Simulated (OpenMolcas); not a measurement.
## Cr³⁺: multiconfigurational calculation

Cr³⁺, among 4 point charges of −1.6 e at 1.77 Å, tetrahedron (Td), whose field is part of the energies. Computed at this level: state-averaged SS-CASPT2, IPEA shift 0.25, imaginary shift 0.1 hartree, closed shells 3s 3p correlated, active space 3 electrons in the shell 3d, basis ANO-RCC-VDZP, DKH2 scalar Hamiltonian, spin-orbit coupling by RASSI with atomic mean-field integrals (OpenMolcas).

**Input**
```
&GATEWAY
Coord
1

Cr 0.0 0.0 0.0
Basis=ANO-RCC-VDZP
Group=NoSym
NoMove
AngMom=0.0 0.0 0.0
AMFI
XField
4 Angstrom 0
1.021910 1.021910 1.021910 -1.600000
1.021910 -1.021910 -1.021910 -1.600000
-1.021910 1.021910 -1.021910 -1.600000
-1.021910 -1.021910 1.021910 -1.600000
&SEWARD
&RASSCF
FileOrb=start.orb
Symmetry=1
Spin=4
nActEl=3 0 0
Inactive=9
Ras2=5
CIRoot=10 10 1
SDav=10
CIMx=300
Iter=120 100
PrWF=0.3
OrbListing=Nothing
MaxOrb=0
>>> COPY $Project.JobIph JOB001
&RASSCF
FileOrb=start.orb
Symmetry=1
Spin=2
nActEl=3 0 0
Inactive=9
Ras2=5
CIRoot=40 40 1
SDav=40
CIMx=300
Iter=120 100
PrWF=0.3
OrbListing=Nothing
MaxOrb=0
>>> COPY $Project.JobIph JOB002
&RASSI
NrOfJobIphs=2 10 40
1 2 3 4 5 6 7 8 9 10
1 2 3 4 5 6 7 8 9 10 11 12 13 14 15 16 17 18 19 20 21 22 23 24 25 26 27
28 29 30 31 32 33 34 35 36 37 38 39 40
IphNames
JOB001
JOB002
EJob
SpinOrbit
DIPRint=1.0
SOCoupling=1000.0
Subsets=2
Property=9
'ANGMOM' 1 'ANGMOM' 2 'ANGMOM' 3 'MLTPL  1' 1 'MLTPL  1' 2 'MLTPL  1' 3
'AMFI' 1 'AMFI' 2 'AMFI' 3
SOProperty=3
'ANGMOM' 1 'ANGMOM' 2 'ANGMOM' 3
>>> COPY JOB001 $Project.JobIph
&CASPT2
Multistate=10 1 2 3 4 5 6 7 8 9 10
NoMult
Frozen=5
IPEA=0.25
Imaginary=0.1
MaxIter=60
WThr=0.0 0.3 0.05
PrWF=0.5
NoMix
>>> COPY JOB002 $Project.JobIph
&CASPT2
Multistate=40 1 2 3 4 5 6 7 8 9 10 11 12 13 14 15 16 17 18 19 20 21 22
23 24 25 26 27 28 29 30 31 32 33 34 35 36 37 38 39 40
NoMult
Frozen=5
IPEA=0.25
Imaginary=0.1
MaxIter=60
WThr=0.0 0.3 0.05
PrWF=0.5
NoMix
```

The file start.orb holds starting orbitals from an earlier step. A driver script formed the levels outside the program, from RASSI's spin-orbit matrix and the CASPT2 energies (for multi-state variants, the effective Hamiltonian), averaged over the components of each term or state. The log and the time are those of the CASPT2 step.

Hardware: 1 thread of Arm Neoverse N1, 24 GiB of memory available, shared host.

Run as:
```bash
OMP_NUM_THREADS=1 MOLCAS_MEM=1689 MOLCAS_PROJECT=a pymolcas a.inp > a.log  # once for each step of the input, in one work folder
```

**The program's output (extracts)**
```
--- CASPT2 ---
Orbital specifications:
      -----------------------

      Symmetry species                           1
                                                 a
      Frozen orbitals                            5
      Inactive orbitals                          4
      Active orbitals                            5
      Secondary orbitals                        20
      Deleted orbitals                           0
      Number of basis functions                 34
Type of calculation                        SS-CASPT2
      Fock operator                              state-specific
      IPEA shift                                 0.25
      Real shift                                 0.00
      Imaginary shift                            0.10
      The input orbitals will be transformed to quasi-canonical
Reference energy:       -1053.5174425517
      E2 (Non-variational):      -0.2590033715
      Shift correction:          -0.0000946846
      E2 (Variational):          -0.2590980561
      Total energy:           -1053.7765406078
      Residual norm:              0.0000000456
      Reference weight:           0.95751
      Contributions to the CASPT2 correlation energy
      Active & Virtual Only:         -0.0173086893
      One Inactive Excited:          -0.1125050881
      Two Inactive Excited:          -0.1291895942
Reference energy:       -1053.5174425517
      E2 (Non-variational):      -0.2572744455
      Shift correction:          -0.0000869530
      E2 (Variational):          -0.2573613984
      Total energy:           -1053.7748039501
      Residual norm:              0.0000004664
      Reference weight:           0.95847
      Contributions to the CASPT2 correlation energy
      Active & Virtual Only:         -0.0166828311
      One Inactive Excited:          -0.1118592223
      Two Inactive Excited:          -0.1287323921
::    CASPT2 Root  1     Total energy:  -1053.77654061
::    CASPT2 Root  2     Total energy:  -1053.77480395
::    CASPT2 Root  3     Total energy:  -1053.77484136
::    CASPT2 Root  4     Total energy:  -1053.76482597
::    CASPT2 Root  5     Total energy:  -1053.76398117
::    CASPT2 Root  6     Total energy:  -1053.76487981
::    CASPT2 Root  7     Total energy:  -1053.75122256
::    CASPT2 Root  8     Total energy:  -1053.70304268
::    CASPT2 Root  9     Total energy:  -1053.70309641
::    CASPT2 Root 10     Total energy:  -1053.70304267
--- CASPT2 ---
Orbital specifications:
      -----------------------

      Symmetry species                           1
                                                 a
      Frozen orbitals                            5
      Inactive orbitals                          4
      Active orbitals                            5
      Secondary orbitals                        20
      Deleted orbitals                           0
      Number of basis functions                 34
Type of calculation                        SS-CASPT2
      Fock operator                              state-specific
      IPEA shift                                 0.25
      Real shift                                 0.00
      Imaginary shift                            0.10
      The input orbitals will be transformed to quasi-canonical
Reference energy:       -1053.4390279502
      E2 (Non-variational):      -0.2652056055
      Shift correction:          -0.0000944466
      E2 (Variational):          -0.2653000520
      Total energy:           -1053.7043280022
      Residual norm:              0.0000000845
      Reference weight:           0.95651
      Contributions to the CASPT2 correlation energy
      Active & Virtual Only:         -0.0199051398
      One Inactive Excited:          -0.1148206015
      Two Inactive Excited:          -0.1304798642
Reference energy:       -1053.4390279502
      E2 (Non-variational):      -0.2652051735
      Shift correction:          -0.0000942860
      E2 (Variational):          -0.2652994595
      Total energy:           -1053.7043274097
      Residual norm:              0.0000000849
      Reference weight:           0.95651
      Contributions to the CASPT2 correlation energy
      Active & Virtual Only:         -0.0199039602
      One Inactive Excited:          -0.1148220782
      Two Inactive Excited:          -0.1304791351
::    CASPT2 Root  1     Total energy:  -1053.70432800
::    CASPT2 Root  2     Total energy:  -1053.70432741
::    CASPT2 Root  3     Total energy:  -1053.70510181
::    CASPT2 Root  4     Total energy:  -1053.70497409
::    CASPT2 Root  5     Total energy:  -1053.70508155
::    CASPT2 Root  6     Total energy:  -1053.70179650
::    CASPT2 Root  7     Total energy:  -1053.70172298
::    CASPT2 Root  8     Total energy:  -1053.70180027
::    CASPT2 Root  9     Total energy:  -1053.69870986
::    CASPT2 Root 10     Total energy:  -1053.68326768
::    CASPT2 Root 11     Total energy:  -1053.68325578
::    CASPT2 Root 12     Total energy:  -1053.68286693
::    CASPT2 Root 13     Total energy:  -1053.67570352
::    CASPT2 Root 14     Total energy:  -1053.67586514
::    CASPT2 Root 15     Total energy:  -1053.67559619
::    CASPT2 Root 16     Total energy:  -1053.67323187
::    CASPT2 Root 17     Total energy:  -1053.67337483
::    CASPT2 Root 18     Total energy:  -1053.67317987
::    CASPT2 Root 19     Total energy:  -1053.66925806
::    CASPT2 Root 20     Total energy:  -1053.66897929
::    CASPT2 Root 21     Total energy:  -1053.66345756
::    CASPT2 Root 22     Total energy:  -1053.66343106
::    CASPT2 Root 23     Total energy:  -1053.66343871
::    CASPT2 Root 24     Total energy:  -1053.67254365
::    CASPT2 Root 25     Total energy:  -1053.67267081
::    CASPT2 Root 26     Total energy:  -1053.66884228
::    CASPT2 Root 27     Total energy:  -1053.66893898
::    CASPT2 Root 28     Total energy:  -1053.66894118
::    CASPT2 Root 29     Total energy:  -1053.61016773
::    CASPT2 Root 30     Total energy:  -1053.61015800
```

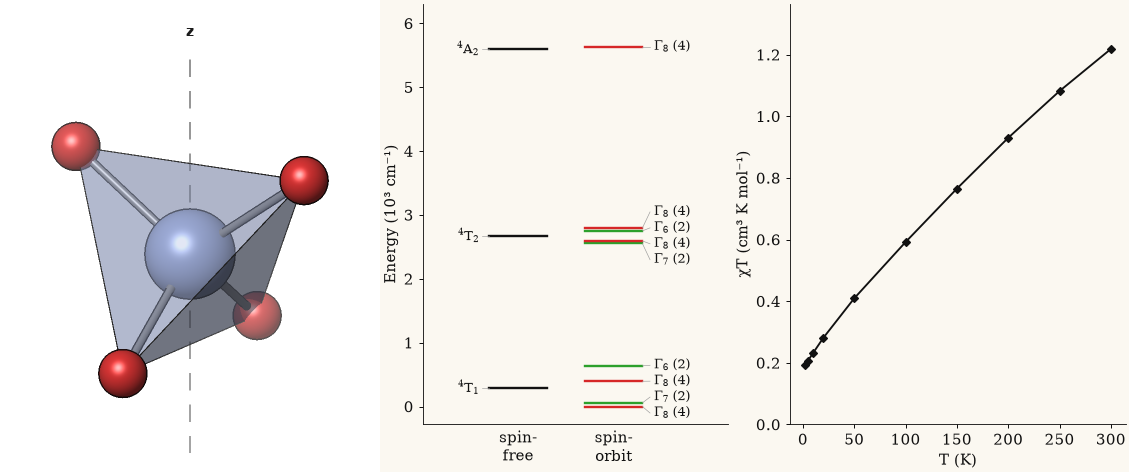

Fig. 1: Cr³⁺ (3d³) among 4 point charges of −1.6 e at 1.77 Å, arranged as: tetrahedron (Td), with its levels and susceptibility. Labels give the representation in O, Td, D4 or D3 as the site allows (double group for half-integer spin) where it could be assigned and, in brackets, the degeneracy; spin-free states, where drawn, share the zero of the spin-orbit levels. Powder susceptibility by Van Vleck's formula. The ground level is Γ₈, 4-fold degenerate, 100 % from states of spin multiplicity 4. The next level lies at 57 cm⁻¹ (Γ₇). The lowest spin-free state is ⁴T₁, from the free-ion F term; of the same spin there follow at 2,380 cm⁻¹ (⁴T₂) and 5,310 cm⁻¹ (⁴A₂) above it. χT is 0.192 cm³ K mol⁻¹ at 2 K and 1.22 at 300 K, an effective moment of 3.12 μB.

**Key numbers**

| quantity | value |
| --- | --- |
| outcome | converged; degenerate states are split by up to 381 cm⁻¹ |
| energy of the lowest spin-free term | −1053.77540 hartree |
| energy of the lowest spin-orbit level | −1053.77673 hartree |
| CASPT2 correlation energy | −0.2580 hartree |
| largest spread among components of a term | 381.2 cm⁻¹ |
| lowest reference weight | 0.947 |
| wall time | 7.4 s |

**Remarks**

The components of ⁴T1, which symmetry makes degenerate, are split by 381 cm⁻¹ in CASPT2, and those of 4 more by over 50 cm⁻¹. This is an artefact; the levels of such states rest on averages and are uncertain by about as much. Caveats: point charges lack covalency, field too small at true ligand charges.
